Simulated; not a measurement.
# Y on the In site in In₂O₃: how the atoms around it move

Y on the In site in In₂O₃, a crystal with space group R3̄c: charge state +1, in a supercell of 80 atoms whose total spin moment was set to 1 μB. The atoms were relaxed with r²SCAN.

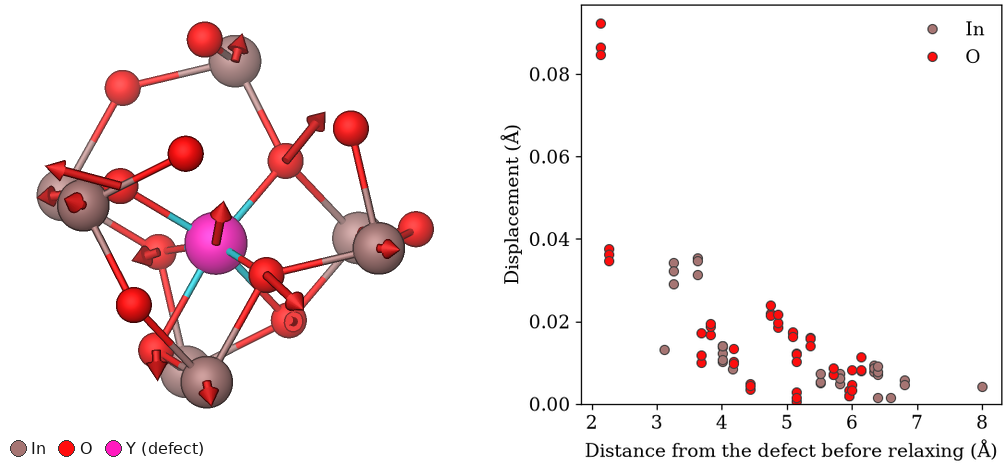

Left: the surroundings of the defect before relaxing, with arrows 16 times as long as the displacements. Right: how far each other atom moves.

The nearest neighbours of the Y atom are six O. Their distance from it grows from 2.19 to 2.26 Å on average. The largest displacement of another atom is 0.09 Å; beyond 5.5 Å, half the shortest distance between a defect and its periodic image, no atom moves by more than 0.02 Å.

Cost of the run (relaxation of atoms, r2SCAN, spin-polarised, YIn31O48, 80 atoms, charge +1, k-mesh 1×1×1, cutoff 500 eV): 20 min of wall time on 4 threads of Arm Neoverse V1, shared host.
